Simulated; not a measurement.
# CH₅FNSn: single-point calculation

System: CH₅FNSn, multiplicity 2.
Method: UKS B3LYP5/def2-SVPD.

Some settings of this run were made unusual or wrong on purpose. The geometry comes from this level: PBE0-D4/def2-TZVP.

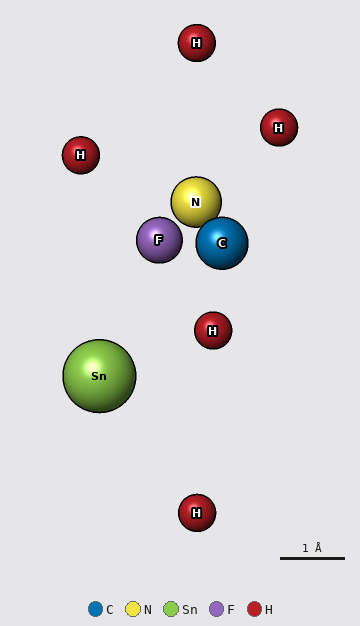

The input geometry (ball-and-stick view, seen at an oblique angle). Sticks are drawn by distance; a stretched bond gets none, so the picture shows separate pieces.

## The input
```yaml
crystal:
  periodic: [false, false, false]
  atoms:
    - {symbol: C, position_ang: [-0.786783, 1.763377, -1.455404]}
    - {symbol: N, position_ang: [0.185168, -0.776932, -0.541770]}
    - {symbol: Sn, position_ang: [1.110632, -1.753032, 3.565132]}
    - {symbol: F, position_ang: [2.874220, -4.818565, 2.717081]}
    - {symbol: H, position_ang: [-1.128281, 1.864378, -3.824356]}
    - {symbol: H, position_ang: [-3.526258, 1.118429, -1.947496]}
    - {symbol: H, position_ang: [-0.913638, 3.000433, -0.616031]}
    - {symbol: H, position_ang: [0.230435, -3.122126, -1.944415]}
    - {symbol: H, position_ang: [2.202587, 0.915609, 3.915500]}
basis:
  gaussian: {orbitals: def2-SVPD}
magnetization: {spin_polarized: true, initial_magnetization: 1}
hamiltonian: {xc: {name: B3LYP5}}
output: {forces: true}
```

Launched with:
```bash
dft run in.yaml --threads 4 --pin off --events-out ev --progress --plain --max-ram 10444MiB
```

## Output
```
Functional definition: B3LYP5
  name "B3LYP5"
  cite "Stephens, Devlin, Chabalowski & Frisch, J. Phys. Chem. 98, 11623 (1994) doi:10.1021/j100096a001"
  cite "Becke, Phys. Rev. A 38, 3098 (1988) doi:10.1103/PhysRevA.38.3098"
  cite "Lee, Yang & Parr, Phys. Rev. B 37, 785 (1988) doi:10.1103/PhysRevB.37.785"
  cite "Vosko, Wilk & Nusair, Can. J. Phys. 58, 1200 (1980) doi:10.1139/p80-159"
  parameter a0 = 0.2
  parameter ax = 0.72
  parameter ac = 0.81
  exchange = (1 - a0 - ax)*slater_x + ax*b88_x + a0*exact_x
  correlation = (1 - ac)*vwn5_c + ac*lyp_c
1442 factors; integrals over basis functions are off by at most 6.1e-4 eV
mean field evaluation 1: about -11080.4605 eV, gradient 7.8e1 eV
mean field evaluation 2: about -10506.1539 eV, gradient 1.5e2 eV
mean field evaluation 4: about -11013.4229 eV, gradient 1.1e2 eV
mean field evaluation 8: about -11121.0282 eV, gradient 4.4e0 eV
mean field evaluation 16: about -11124.4691 eV, gradient 1.5e-1 eV
mean field evaluation 32: about -11124.4944 eV, gradient 2.8e-5 eV
mean field evaluation 64: about -11108.9702 eV, gradient 4.6e1 eV
mean field evaluation 96: about -11125.1656 eV, gradient 3.6e-2 eV
mean field evaluation 128: about -11124.9386 eV, gradient 2.5e0 eV
mean field evaluation 160: about -11125.1289 eV, gradient 6.4e-1 eV
mean field evaluation 192: about -11124.9967 eV, gradient 1.6e0 eV
mean field evaluation 224: about -11125.6017 eV, gradient 6.4e-5 eV
mean field evaluation 256: about -11120.3508 eV, gradient 1.4e1 eV
mean field evaluation 288: about -11125.5836 eV, gradient 4.0e-1 eV
mean field evaluation 320: about -11123.0242 eV, gradient 3.5e0 eV
mean field evaluation 352: about -11125.2732 eV, gradient 2.3e-4 eV
mean field -11125.60166292 eV, -408.8583199085 hartree, gradient 1.8e-6 eV, S^2 4.444226; 22 other end points of the search recorded, 0 dependent functions left out
the calculation of the forces begins
reference -11125.60213667 eV, -408.8583373185 hartree; 25, 24 occupied and 110, 111 virtual orbitals, 1442 factors
Total energy: -11125.60213667 eV, -408.8583373185 hartree
Atom 0 at    -0.786783     1.763377    -1.455404 Å, force    -0.613023     3.001150     1.393062 eV/Å
Atom 1 at     0.185168    -0.776932    -0.541770 Å, force    -0.066628     0.040267    -0.128117 eV/Å
Atom 2 at     1.110632    -1.753032     3.565132 Å, force     0.911372     0.431101    -0.105044 eV/Å
Atom 3 at     2.874220    -4.818565     2.717081 Å, force    -0.447093     0.857637     0.234022 eV/Å
Atom 4 at    -1.128281     1.864378    -3.824356 Å, force     0.121126    -0.019677     0.851934 eV/Å
Atom 5 at    -3.526258     1.118429    -1.947496 Å, force     0.247010     0.073413     0.051517 eV/Å
Atom 6 at    -0.913638     3.000433    -0.616031 Å, force     0.323714    -3.291161    -2.233995 eV/Å
Atom 7 at     0.230435    -3.122126    -1.944415 Å, force    -0.003683     0.189654     0.111497 eV/Å
Atom 8 at     2.202587     0.915609     3.915500 Å, force    -0.472795    -1.282384    -0.174875 eV/Å
Dipole moment:    -1.044322     1.205042     0.279943 e Å
```

## Outcome

```json
{"quantity": "outcome", "value": "converged"}
{"quantity": "total energy", "value": "−11125.6021 eV"}
{"quantity": "⟨S²⟩", "value": "4.444"}
{"quantity": "SCF solution under orbital rotations", "value": "stable"}
{"quantity": "largest force (length of the vector)", "value": "3.991 eV/Å"}
{"quantity": "dipole moment", "value": "7.78 D"}
{"quantity": "hardware", "value": "4 threads of AMD EPYC, 15 GiB of memory available, shared host"}
{"quantity": "wall time", "value": "22 s (CPU time 81 s)"}
{"quantity": "peak memory", "value": "0.59 GiB"}
```

## Diagnosis

A setting was made wrong on purpose: the coordinates are scaled as if typed in the wrong unit. The program still converged, but the numbers can't be taken as results for the intended system. ⟨S²⟩ is 4.44 against 0.75 for a pure state: the solution is spin-contaminated.
